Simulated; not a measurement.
# The cluster Li2H+: one molecule under many settings

How do the results and run time of the cluster Li2H+ respond when the settings are drawn wide?

Program: an electronic-structure code, Gaussian basis. Level of theory: the settings change from run to run. These are calculated values, not measurements.

## (1) The molecule

The geometry comes from an earlier relaxation with PBE0-D4 in a triple-zeta def2 set; it is a stationary point.

3 atoms, charge 1, spin multiplicity 1.

Atoms are counted from 1 here; the program's logs count them from 0.

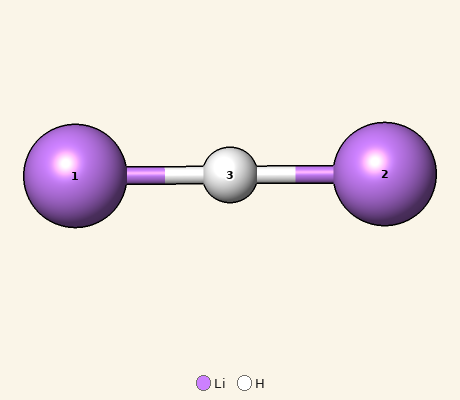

The structure; lithium purple, hydrogen white; atoms are numbered from 1 in the order of the file.

## (2) r2SCAN50/def2-mTZVP

Options: a grid of angular degree 47, D4 dispersion.

Input file in.yaml:

```yaml
crystal:
  periodic: [false, false, false]
  atoms:
    - {symbol: Li, position_ang: [0.243905, -1.573564, -0.367875]}
    - {symbol: Li, position_ang: [-0.243406, 1.573675, 0.367883]}
    - {symbol: H, position_ang: [-0.000499, -0.000111, -0.000008]}
basis:
  gaussian: {orbitals: def2-mTZVP, final_grid: {core_spheres: 20, valence_spheres: 16, degree: 47}}
total_charge: 1
hamiltonian: {xc: {name: r2SCAN50}, dispersion: d4}
```

Command:

```bash
dft run in.yaml --threads 4 --pin off --events-out ev --progress --plain --max-ram 3916MiB
```

The log of the run:

```text
Functional definition: r2SCAN50
  name "r2SCAN50"
  cite "Bursch, Neugebauer, Ehlert & Grimme, J. Chem. Phys. 156, 134105 (2022) doi:10.1063/5.0086040"
  cite "Furness, Kaplan, Ning, Perdew & Sun, J. Phys. Chem. Lett. 11, 8208 (2020) doi:10.1021/acs.jpclett.0c02405"
  cite "Furness, Kaplan, Ning, Perdew & Sun, J. Phys. Chem. Lett. 11, 9248 (2020) doi:10.1021/acs.jpclett.0c03077"
  parent r2scan
  parameter a = 0.5
  parameter k0 = 0.174
  parameter k1 = 0.065
  parameter a1 = 4.9479
  exchange = (1 - a)*r2scan_x(k0 = k0, k1 = k1, a1 = a1) + a*exact_x
  correlation = r2scan_c
240 factors; integrals over basis functions are off by at most 5.5e-5 eV
mean field evaluation 1: about -419.2417 eV, gradient 1.3e1 eV
mean field evaluation 2: about -419.9953 eV, gradient 1.5e0 eV
mean field evaluation 4: about -420.0053 eV, gradient 9.2e-2 eV
mean field evaluation 8: about -420.0054 eV, gradient 1.1e-4 eV
mean field -420.00541010 eV, -15.4349141312 hartree, gradient 9.9e-6 eV, S^2 0.000000; 0 other end points of the search recorded, 0 dependent functions left out
reference -420.00541539 eV, -15.4349143258 hartree; 3, 3 occupied and 16, 16 virtual orbitals, 240 factors
Total energy: -420.01014713 eV, -15.4350882138 hartree
```

Run time: 0.4 s. Hardware: 4 threads of AMD EPYC 7B13, shared host.

## (3) CAM-B3LYP/def2-mTZVP

Set apart from the defaults: unrestricted orbitals, atoms shaken by 0.08 Å, D4 dispersion, high accuracy, the search for lower states set to off.

Input file in.yaml:

```yaml
crystal:
  periodic: [false, false, false]
  atoms:
    - {symbol: Li, position_ang: [0.274217, -1.580452, -0.235456]}
    - {symbol: Li, position_ang: [-0.220098, 1.656117, 0.498553]}
    - {symbol: H, position_ang: [-0.048313, -0.085401, -0.004080]}
basis:
  gaussian: {orbitals: def2-mTZVP}
total_charge: 1
magnetization: {spin_polarized: true, initial_magnetization: 0}
hamiltonian: {xc: {name: CAM-B3LYP}, dispersion: d4}
accuracy: high
scf: {lower_state_search: off}
output: {forces: true}
```

Same command.

The log of the run:

```text
Functional definition: CAM-B3LYP
  name "CAM-B3LYP"
  cite "Yanai, Tew & Handy, Chem. Phys. Lett. 393, 51 (2004) doi:10.1016/j.cplett.2004.06.011"
  cite "Iikura, Tsuneda, Yanai & Hirao, J. Chem. Phys. 115, 3540 (2001) doi:10.1063/1.1383587"
  cite "Becke, Phys. Rev. A 38, 3098 (1988) doi:10.1103/PhysRevA.38.3098"
  cite "Lee, Yang & Parr, Phys. Rev. B 37, 785 (1988) doi:10.1103/PhysRevB.37.785"
  cite "Vosko, Wilk & Nusair, Can. J. Phys. 58, 1200 (1980) doi:10.1139/p80-159"
  parameter alpha = 0.19
  parameter beta = 0.46
  parameter omega = 0.33/bohr
  parameter ac = 0.81
  # Exact exchange under (alpha + beta erf(omega r))/r, Becke's under what is left of 1/r.
  exchange = (1 - alpha - beta)*b88_x + beta*b88_x_sr(omega) + alpha*exact_x + beta*exact_x_lr(omega)
  correlation = (1 - ac)*vwn5_c + ac*lyp_c
these checks for a lower state are left out or cut short: stability, starts, cluster_reference, orbital_swaps, neighbouring_geometries, increment
346 factors; integrals over basis functions are off by at most 1.7e-8 eV
197 factors; integrals over basis functions are off by at most 1.7e-9 eV
mean field evaluation 1: about -418.4890 eV, gradient 1.1e1 eV
mean field evaluation 2: about -419.4912 eV, gradient 2.0e0 eV
mean field evaluation 4: about -419.5271 eV, gradient 8.8e-2 eV
mean field evaluation 8: about -419.5279 eV, gradient 4.0e-3 eV
mean field evaluation 16: about -419.5279 eV, gradient 6.5e-8 eV
mean field -419.52785958 eV, -15.4173644735 hartree, gradient 6.5e-8 eV, S^2 0.000000; 0 other end points of the search recorded, 0 dependent functions left out
the calculation of the forces begins
reference -419.52787734 eV, -15.4173651262 hartree; 3, 3 occupied and 16, 16 virtual orbitals, 346 factors
Total energy: -419.54192253 eV, -15.4178812772 hartree
Atom 0 at     0.274217    -1.580452    -0.235456 Å, force     0.093645    -0.566300    -0.120249 eV/Å
Atom 1 at    -0.220098     1.656117     0.498553 Å, force     0.035229    -0.605388    -0.202719 eV/Å
Atom 2 at    -0.048313    -0.085401    -0.004080 Å, force    -0.128874     1.171688     0.322969 eV/Å
Dipole moment:     0.058022     0.097680     0.105537 e Å
Checks for a lower state left out: stability, starts, cluster_reference, orbital_swaps, neighbouring_geometries, increment
```

It took 0.45 s on 4 threads of AMD EPYC 7B13, shared host.

Largest force 1.222 eV/Å, ⟨S²⟩ 0.000.

## (4) PBE0/cc-pVDZ

Options: coordinates scaled by 0.92, D4 dispersion.

Input file in.yaml:

```yaml
crystal:
  periodic: [false, false, false]
  atoms:
    - {symbol: Li, position_ang: [0.224392, -1.447679, -0.338445]}
    - {symbol: Li, position_ang: [-0.223933, 1.447781, 0.338452]}
    - {symbol: H, position_ang: [-0.000459, -0.000102, -0.000007]}
basis:
  gaussian: {orbitals: cc-pVDZ}
total_charge: 1
hamiltonian: {xc: {name: PBE0}, dispersion: d4}
```

Launched as before.

The log of the run:

```text
Functional definition: PBE0
  name "PBE0"
  cite "Adamo & Barone, J. Chem. Phys. 110, 6158 (1999) doi:10.1063/1.478522"
  cite "Perdew, Burke & Ernzerhof, Phys. Rev. Lett. 77, 3865 (1996) doi:10.1103/PhysRevLett.77.3865"
  parent pbe
  parameter a = 0.25
  parameter kappa = 0.804
  parameter beta = 0.06672455060314922
  exchange = (1 - a)*pbe_x(kappa = kappa, mu = beta*pi^2/3) + a*exact_x
  correlation = pbe_c(beta = beta)
308 factors; their error is unknown
mean field evaluation 1: about -417.5580 eV, gradient 1.7e1 eV
mean field evaluation 2: about -418.7767 eV, gradient 5.1e0 eV
mean field evaluation 4: about -418.9181 eV, gradient 1.4e-1 eV
mean field evaluation 8: about -418.9069 eV, gradient 3.3e-3 eV
mean field -418.90686855 eV, -15.3945434738 hartree, gradient 1.0e-5 eV, S^2 0.000000; 0 other end points of the search recorded, 0 dependent functions left out
reference -418.90693468 eV, -15.3945459040 hartree; 3, 3 occupied and 30, 30 virtual orbitals, 308 factors
Total energy: -418.92119978 eV, -15.3950701368 hartree
```

It took 0.2 s on 4 threads of AMD EPYC 7B13, shared host.

## (5) LC-wPBE/def2-SVPD

Set apart from the defaults: unrestricted orbitals, atoms shaken by 0.15 Å, the search for lower states set to off.

Input file in.yaml:

```yaml
crystal:
  periodic: [false, false, false]
  atoms:
    - {symbol: Li, position_ang: [-0.045448, -1.564228, -0.270300]}
    - {symbol: Li, position_ang: [-0.156677, 1.706942, 0.298443]}
    - {symbol: H, position_ang: [-0.142967, 0.137073, 0.008856]}
basis:
  gaussian: {orbitals: def2-SVPD}
total_charge: 1
magnetization: {spin_polarized: true, initial_magnetization: 0}
hamiltonian: {xc: {name: LC-wPBE}}
scf: {lower_state_search: off}
```

Same command.

The log of the run:

```text
Functional definition: LC-wPBE
  name "LC-wPBE"
  cite "Vydrov & Scuseria, J. Chem. Phys. 125, 234109 (2006) doi:10.1063/1.2409292"
  cite "Heyd & Scuseria, J. Chem. Phys. 120, 7274 (2004) doi:10.1063/1.1668634"
  cite "Ernzerhof & Perdew, J. Chem. Phys. 109, 3313 (1998) doi:10.1063/1.476928"
  cite "Perdew, Burke & Ernzerhof, Phys. Rev. Lett. 77, 3865 (1996) doi:10.1103/PhysRevLett.77.3865"
  parent pbe
  parameter omega = 0.4/bohr
  exchange = pbe_x_sr(omega) + exact_x_lr(omega)
  correlation = pbe_c
these checks for a lower state are left out or cut short: stability, starts, cluster_reference, orbital_swaps, neighbouring_geometries, increment
362 factors; their error is unknown
226 factors; integrals over basis functions are off by at most 2.0e-5 eV
mean field evaluation 1: about -418.7317 eV, gradient 9.1e0 eV
mean field evaluation 2: about -419.3959 eV, gradient 4.3e-1 eV
mean field evaluation 4: about -419.4005 eV, gradient 1.4e-1 eV
mean field evaluation 8: about -419.3731 eV, gradient 3.8e-4 eV
mean field -419.37309748 eV, -15.4116770709 hartree, gradient 9.7e-7 eV, S^2 0.000000; 0 other end points of the search recorded, 0 dependent functions left out
reference -419.37309748 eV, -15.4116770712 hartree; 3, 3 occupied and 29, 29 virtual orbitals, 362 factors
Total energy: -419.37309748 eV, -15.4116770712 hartree
Checks for a lower state left out: stability, starts, cluster_reference, orbital_swaps, neighbouring_geometries, increment
```

It took 0.3 s on 4 threads of AMD EPYC 7B13, shared host.

⟨S²⟩ 0.000.

## (6) The runs in one table

| level | charge | multiplicity | geometry | functions | energy (eV) | time |
| --- | --- | --- | --- | --- | --- | --- |
| r2SCAN50/def2-mTZVP | 1 | 1 | relaxed | 19 | -420.010 | 0.4 s |
| CAM-B3LYP/def2-mTZVP | 1 | 1 | shaken | 19 | -419.542 | 0.45 s |
| PBE0/cc-pVDZ | 1 | 1 | scaled | 33 | -418.921 | 0.2 s |
| LC-wPBE/def2-SVPD | 1 | 1 | shaken | 32 | -419.373 | 0.3 s |

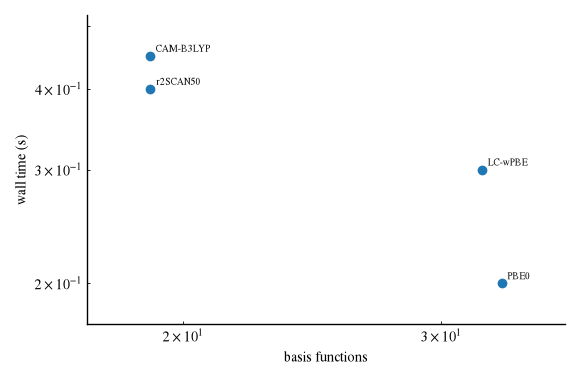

Wall time against the number of basis functions (shared host).

## (7) What came out

| quantity | value |
| --- | --- |
| runs | 4 |
| quickest | PBE0/cc-pVDZ, 0.2 s |
| slowest | CAM-B3LYP/def2-mTZVP, 0.45 s |

What this shows: The runs differ in state or geometry as well as level, so their energies can't be set against each other. CAM-B3LYP/def2-mTZVP took 2 times as long as PBE0/cc-pVDZ. The jobs differ in tasks and options as well as level.
